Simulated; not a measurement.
**Single-point calculation of Co**

System: Co (P6₃/mmc, 4 atoms in the cell).
Method: DFT, PBE, plane waves, PAW, spin-polarised.

The structure derives from an entry of the Crystallography Open Database. Figures and captions count atoms from 1; the log counts them from 0 in places.

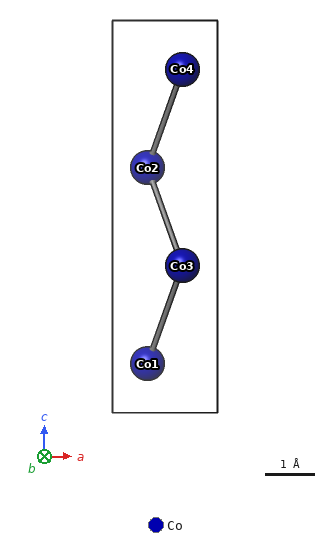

Fig. 1: The structure as given in the input (ball-and-stick view of the cell of the calculation, along the b axis; atoms are numbered from 1 in the order of the input). Near neighbours in the crystal (not all of them lie inside the picture): Co has 12 Co at 2.48 to 2.49 Å.

Input file:
```yaml
crystal:
  lattice:
    - [2.4922475268, 0.0, 0.0]
    - [-1.2461237634, 2.1583496707, 0.0]
    - [0.0, 0.0, 8.0667737242]
  atoms:
    - { symbol: Co, position: [0.3333333333, 0.6666666667, 0.125], spin: 1.84 }
    - { symbol: Co, position: [0.3333333333, 0.6666666667, 0.625], spin: 1.84 }
    - { symbol: Co, position: [0.6666666667, 0.3333333333, 0.375], spin: 1.84 }
    - { symbol: Co, position: [0.6666666667, 0.3333333333, 0.875], spin: 1.84 }
basis:
  ecutwfc: 420
kpoints:
  mp_grid: { grid: [18, 18, 4] }
hamiltonian:
  xc: pbe
scf:
  occupations: { method: gaussian, width: 0.15 }
  mixing: { preconditioner: none }
output:
  forces: true
  eigenvalues: true
  stress: true
magnetization:
  spin_polarized: true
```

Run on 1 thread of Intel Xeon (Granite Rapids), 32 GiB of memory available, shared host.

Command:
```bash
dft run input.yaml --threads 1 --pin off --max-ram 2560MiB --backend cpu --events-out ev --progress --plain --runs-dir out
```

Log:
```
Engine: dft, x86_64-unknown-linux-gnu
Pseudopotentials: kind: paw
Pseudopotential: Co, paw, valence charge 17, recommended cutoff 420 eV (normal), Co.paw
Functional definition: PBE
  parameter kappa = 0.804
  parameter beta = 0.06672455060314922
  exchange = pbe_x(kappa = kappa, mu = beta*pi^2/3)
  correlation = pbe_c(beta = beta)
Crystal: 4 atoms, lattice volume = 43.392 Å³
Basis set: ecut = 420 eV, 825 PW (Γ), exchange–correlation on 36×36×108 points (8 copies of the dense FFT grid, shifted against one another)
Bands: 46, of which v1, the nominal top of the filled ones, is band 34 counted from 1 (33 counted from 0)
Symmetry: 48 space group operations
Space group: P63/mmc (ITA 194), of the structure as read, at distance tolerance 3.5e-5 Å
Magnetic group: BNS 194.263 (UNI 1493), of the structure as read, at distance tolerance 3.5e-5 Å
k-points: 111 of 1296
Non-local potential: Co, projectors of the file, l = 0: 3, l = 1: 2, l = 2: 3, l = 3: 1
PAW form: soft (Blöchl's): semilocal exchange-correlation on the pseudo side does not see the compensation charge
PAW one-centre angular grid: Co, 590 points (default); XC on 64 Gauss nodes
Initial density: superposition of atomic densities (chi_scale 0.1, normalization cell)
Starting moments: Σ|m| = 7.36 μB on 4 of 4 sites
Initial wavefunctions: pseudopotential atomic-orbital guess
Functional: x = pbe(κ = 0.804, μ = 0.2195149727645171), c = pbe(β = 0.06672455060314922)
SCF iter   1: F=—  HF=-20503.366963 eV  |F-HF|=—  |Δ(HF+E_count)|=         —  Δρ=9.45e-2 (↑4.24e-2 ↓9.45e-2)  dr2=4.66e0  dr2_m=2.95e-1  M=6.790 μB ∫|m|=7.078 μB  β_m=0.30  ethr=3.10e-3  ⟨swp⟩=5.3  Hψ=32395  notcnv=0  defer=223
Mixer restart at iter 1: flushing history
SCF iter   2: F=—  HF=-20501.484979 eV  |F-HF|=—  |Δ(HF+E_count)|=    1.88e0  Δρ=4.65e-2 (↑4.65e-2 ↓1.19e-2)  dr2=2.63e-1  dr2_m=3.15e-1  M=6.863 μB ∫|m|=7.248 μB  β_m=0.28  ethr=3.10e-3  ⟨swp⟩=2.4  Hψ=19085  notcnv=0  defer=956
SCF iter   3: F=—  HF=-20502.584369 eV  |F-HF|=—  |Δ(HF+E_count)|=    1.10e0  Δρ=2.50e-2 (↑2.50e-2 ↓1.43e-2)  dr2=2.96e-2  dr2_m=1.48e-1  M=6.758 μB ∫|m|=7.192 μB  β_m=0.56  ethr=3.87e-4  ⟨swp⟩=2.3  Hψ=17612  notcnv=0  defer=960
SCF iter   4: F=—  HF=-20504.398958 eV  |F-HF|=—  |Δ(HF+E_count)|=    1.81e0  Δρ=1.09e-2 (↑1.09e-2 ↓1.02e-2)  dr2=1.19e-1  dr2_m=3.23e-3  M=6.506 μB ∫|m|=7.104 μB  β_m=0.78  ethr=4.35e-5  ⟨swp⟩=2.0  Hψ=19599  notcnv=0  defer=960
SCF iter   5: F=—  HF=-20504.610332 eV  |F-HF|=—  |Δ(HF+E_count)|=   2.11e-1  Δρ=5.70e-3 (↑5.70e-3 ↓3.35e-3)  dr2=2.06e-2  dr2_m=6.87e-4  M=6.434 μB ∫|m|=7.078 μB  β_m=0.78  ethr=4.35e-5  ⟨swp⟩=2.7  Hψ=19895  notcnv=0  defer=955
SCF iter   6: F=—  HF=-20504.628848 eV  |F-HF|=—  |Δ(HF+E_count)|=   1.85e-2  Δρ=1.10e-3 (↑1.10e-3 ↓7.58e-4)  dr2=2.07e-5  dr2_m=3.30e-4  M=6.409 μB ∫|m|=7.074 μB  β_m=0.89  ethr=3.02e-5  ⟨swp⟩=2.0  Hψ=15298  notcnv=0  defer=954
SCF iter   7: F=—  HF=-20504.628846 eV  |F-HF|=—  |Δ(HF+E_count)|=   1.94e-6  Δρ=2.29e-4 (↑1.52e-4 ↓2.29e-4)  dr2=2.85e-5  dr2_m=9.53e-7  M=6.409 μB ∫|m|=7.078 μB  β_m=0.81  ethr=3.05e-8  ⟨swp⟩=2.6  Hψ=18539  notcnv=0  defer=954
SCF iter   8: F=—  HF=-20504.628856 eV  |F-HF|=—  |Δ(HF+E_count)|=   1.02e-5  Δρ=5.61e-5 (↑4.60e-5 ↓5.61e-5)  dr2=2.13e-6  dr2_m=4.83e-8  M=6.409 μB ∫|m|=7.079 μB  β_m=0.90  ethr=3.05e-8  ⟨swp⟩=2.0  Hψ=13642  notcnv=0  defer=954
SCF iter   9: F=—  HF=-20504.628858 eV  |F-HF|=—  |Δ(HF+E_count)|=   1.89e-6  Δρ=1.15e-5 (↑4.78e-6 ↓1.15e-5)  dr2=6.18e-8  dr2_m=5.44e-9  M=6.409 μB ∫|m|=7.079 μB  β_m=0.95  ethr=3.13e-9  ⟨swp⟩=2.1  Hψ=15193  notcnv=0  defer=954
SCF iter  10: F=-20504.628858 eV  HF=-20504.628858 eV  |F-HF|=8.37e-11  |Δ(HF+E_count)|=   2.59e-8  Δρ=6.91e-7 (↑6.41e-7 ↓6.91e-7)  dr2=1.56e-10  dr2_m=1.63e-11  M=6.409 μB ∫|m|=7.079 μB  ethr=9.09e-11  ⟨swp⟩=6.8  Hψ=41742  notcnv=0
SCF 1 converged in 10 iterations: F = -20504.628858 eV  dr2 = 1.56e-10
  greatest PAW one-centre occupation: 1.001 electrons in one spin orbital (limit 2), on the Co atom at site 3 (counted from 0), in its partial waves of l = 1
```

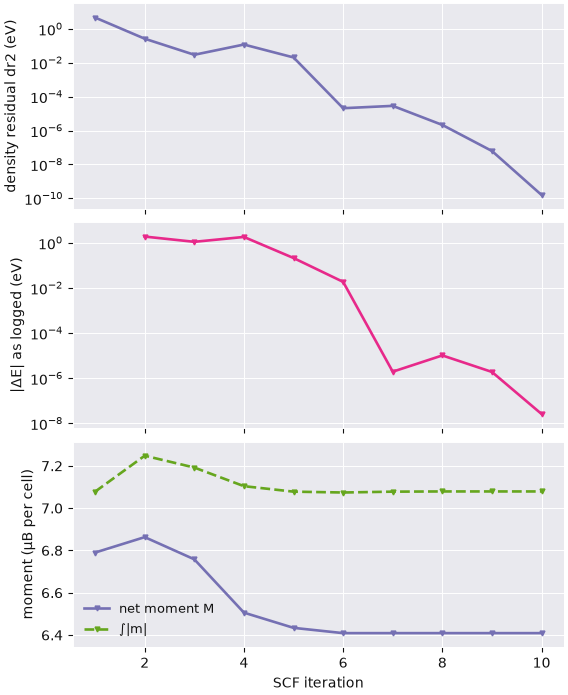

Fig. 2: Convergence of the self-consistent field: density residual dr2, size of the energy change and magnetic moment against the SCF iteration. The residual comes down, with one marked jump up, by a factor of about 4, at step 4. The net moment goes from 6.8 to 6.4 μB per cell.

```
SCF converged after 10 iterations
Magnetization: 6.4094 μB (37.2047 up, 30.7953 down)
Absolute magnetization: 7.0813 μB (∫|ρ↑−ρ↓|, with the PAW one-centre terms)
Spin contamination: 0.1139 ħ² per cell (⟨S²⟩ above its minimum at these occupations)
Per-site moments (μB) at R_I (Å): [(1.6792887129008789, 1.0219253531706711), (1.679288712900879, 1.0219253531706707), (1.6792887129008789, 1.0219253531706711), (1.6792887129008784, 1.0219253531706707)]
Free energy (F): -20504.628858 eV
Harris-Foulkes:  -20504.628858 eV  (|F-HF|=8.37e-11)
Internal energy: -20504.591919 eV  (E = F + TS)
E sigma→0 (E₀):  -20504.610389 eV
Entropy (-TS):   -0.036939 eV (-9.235 meV/atom)
Fermi energy:    18.702868 eV
--- Per-component energies (eV) ---
  E_band       = -975.326128
  E_kinetic    = 1814.643359
  E_local      = -11329.087792  (includes V_loc(G=0)·N_el)
  E_nonlocal   = 1816.437493
  E_hartree    = 4748.746504
  E_xc         = -636.067959
  E_vxc        = -820.810493  (∫ρ·V_xc dr)
  E_paw        = -6060.565522  (= ΣΔE_a)
  E_vpaw       = -1954.000607  (= ΣTr[D̂ρ^β])
  E_aug_tail   = 0.000321  (compensation charges beyond the density's cutoff)
  E_ewald      = -10858.698324
  E_smearing   = -0.036939  (= −TS)
  E_closure    = -0.000000  (closes the sum)
  Σ components = -20504.628858   (vs F -20504.628858, Δ=0.00e0)
--- Forces (eV/Å), atoms counted from 1 ---
  atom   1  Co     0.00000000     0.00000000     0.00000000
  atom   2  Co     0.00000000     0.00000000     0.00000000
  atom   3  Co     0.00000000    -0.00000000     0.00000000
  atom   4  Co    -0.00000000    -0.00000000     0.00000000
  max |Σ_I F_I| component: 9.25e-18 eV/Å
--- Stress (GPa, compression-positive) ---
        0.019177       0.000000       0.000000
       -0.000000       0.019177       0.000000
        0.000000       0.000000       0.226048
  P = ⅓ Tr σ = 0.0881 GPa (0.881 kbar)
--- Band table (eV; the first three rows and the last of 222) ---
  k-point 0 ↑: bands = ["-77.3635", "-77.3351", "-77.3351", "-77.3065", "-40.7620", "-40.5985", "-40.5985", "-40.4794", "-40.4794", "-40.4555", "-40.4555", "-40.4555", "-40.4555", "-40.4324", "-40.4316", "-40.4316", "9.6763", "11.9241", "11.9241", "13.5172", "15.7619", "15.7619", "16.0325", "16.0325", "16.0325", "16.0325", "16.0773", "16.1009", "16.1009", "16.4160", "16.4160", "16.7652", "16.7652", "17.5623", "17.5623", "17.5623", "17.5623", "17.8757", "17.8757", "18.5144", "24.9921", "33.5643", "33.5643", "40.4800", "41.1843", "41.1843"]
  k-point 1 ↑: bands = ["-77.3614", "-77.3460", "-77.3241", "-77.3087", "-40.7496", "-40.6614", "-40.5352", "-40.4776", "-40.4776", "-40.4646", "-40.4646", "-40.4463", "-40.4463", "-40.4452", "-40.4334", "-40.4334", "9.8341", "11.0247", "12.7802", "13.4818", "15.8020", "15.9825", "15.9825", "16.0162", "16.0362", "16.0587", "16.0587", "16.1363", "16.1363", "16.3728", "16.3728", "16.8637", "16.8637", "17.3364", "17.3364", "17.7299", "17.7299", "17.8673", "17.8673", "17.9106", "25.9081", "30.6594", "36.5861", "40.4211", "40.8378", "41.7703"]
  k-point 2 ↑: bands = ["-77.3552", "-77.3552", "-77.3148", "-77.3148", "-40.7144", "-40.7144", "-40.4813", "-40.4813", "-40.4724", "-40.4724", "-40.4724", "-40.4724", "-40.4386", "-40.4386", "-40.4386", "-40.4386", "10.2966", "10.2966", "13.3004", "13.3004", "15.9281", "15.9281", "15.9969", "15.9969", "15.9969", "15.9969", "16.2643", "16.2643", "16.2643", "16.2643", "16.8020", "16.8020", "17.0851", "17.0851", "17.0851", "17.0851", "17.8276", "17.8276", "17.8276", "17.8276", "28.0191", "28.0191", "39.4499", "39.4499", "40.8492", "40.8492"]
  k-point 110 ↓: bands = ["-75.2379", "-75.2379", "-75.2379", "-75.2379", "-38.6685", "-38.6685", "-38.6685", "-38.6685", "-38.6614", "-38.6614", "-38.5857", "-38.5857", "-38.5043", "-38.5043", "-38.5043", "-38.5043", "15.8400", "15.8400", "15.9505", "15.9505", "15.9505", "15.9505", "16.0630", "16.0630", "17.1450", "17.1450", "17.1450", "17.1450", "18.3452", "18.3452", "19.2448", "19.2448", "19.7178", "19.7178", "19.7178", "19.7178", "24.7912", "24.7912", "24.8209", "24.8209", "24.8209", "24.8209", "29.1026", "29.1026", "30.0374", "30.0374"]
```

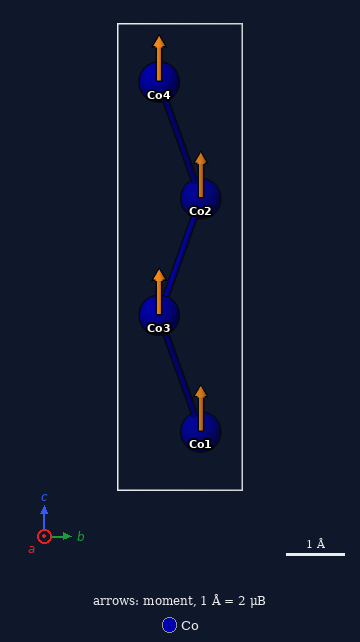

Fig. 3: Magnetic moments of the sites as orange arrows (ball-and-stick view of the cell of the calculation, along the a axis; atoms are numbered from 1 in the order of the input); small moments hardly show. The run is collinear, so the axis drawn is arbitrary. Site moments: all 4 Co atoms (1.68 μB). They are counted near the atoms and needn't add up to the moment of the cell.

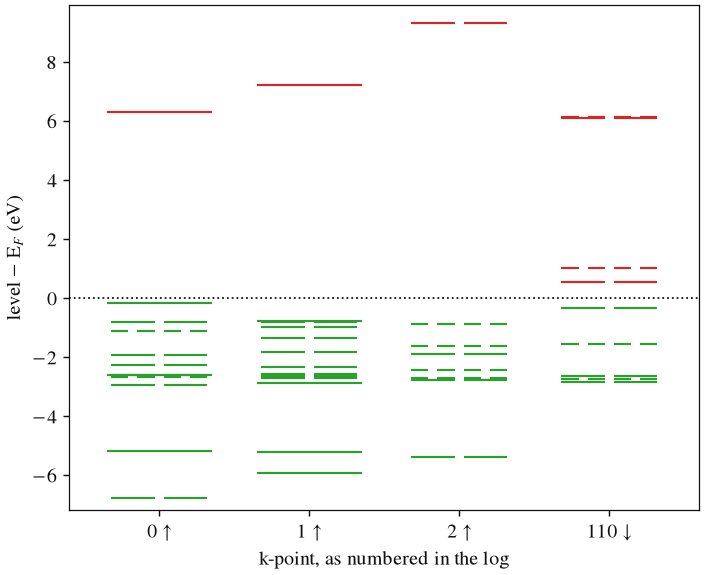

Fig. 4: Kohn–Sham levels near the Fermi level (dotted) at the few k-points that the log prints; levels within 0.02 eV of each other stand side by side. The system is metallic on the full mesh.

Key numbers:

| quantity | value |
| --- | --- |
| outcome | converged |
| space group (tolerance 0.01 Å) | P6₃/mmc (194) |
| electrons treated | 68 |
| free energy | −20504.6289 eV |
| Fermi energy | 18.703 eV |
| gap on the k-point mesh | none (metallic) |
| net moment of the cell | 6.41 μB |
| integrated absolute moment | 7.08 μB |
| pressure | 0.09 GPa |
| largest force (length of the vector) | under 0.001 eV/Å |
| wall time | 17 s |
| peak memory | 0.69 GiB |

Remarks:

Settings chosen away from the usual ones: scf.mixing.preconditioner set to none.
